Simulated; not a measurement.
# Zone-centre vibrations of SnBr₂

SnBr₂ in the trigonal space group P3̄m1, with a = 4.285 Å and c = 6.534 Å. Zone-centre modes computed with PBEsol by linear response (a plane-wave cutoff of 420 eV and 9 × 9 × 4 k-points), at the computed lattice constants. Each line is drawn with a width of 12 cm⁻¹, chosen for the plot; the lines are those of transverse modes, and the longitudinal ones of polar modes lie higher.

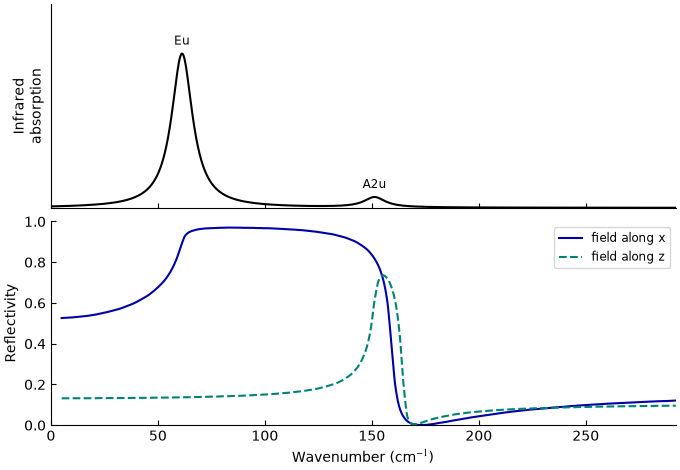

Of the 9 modes at the zone centre three are acoustic. The other 6 lie at four frequencies. In the infrared spectrum the Eu mode at 61.3 cm⁻¹ stands out. With the field along x more than 80 % of the light is reflected from about 60 to 150 cm⁻¹: the reststrahlen band. The reflectivity treats each mode as an oscillator whose damping is assumed to be 2 % of its frequency.

| frequency (cm⁻¹) | modes | symmetry | infrared (strongest = 100) |
| --- | --- | --- | --- |
| 61.3 | 2 | Eu | 100 |
| 96.1 | 2 | Eg | 0 |
| 116.5 | 1 | A1g | 0 |
| 151.3 | 1 | A2u | 6.6 |

The structure is taken as given: this run doesn't tell whether it is the form that the compound takes at room conditions. Its layers are held together partly by dispersion forces, which PBEsol leaves out, so spacings and soft modes between them are uncertain.

Measured cost: 1.7 min on 2 threads of Arm Neoverse V2, shared host (DFPT phonons, PBEsol, SnBr2, 3 atoms, k-mesh 9×9×4, cutoff 420 eV).
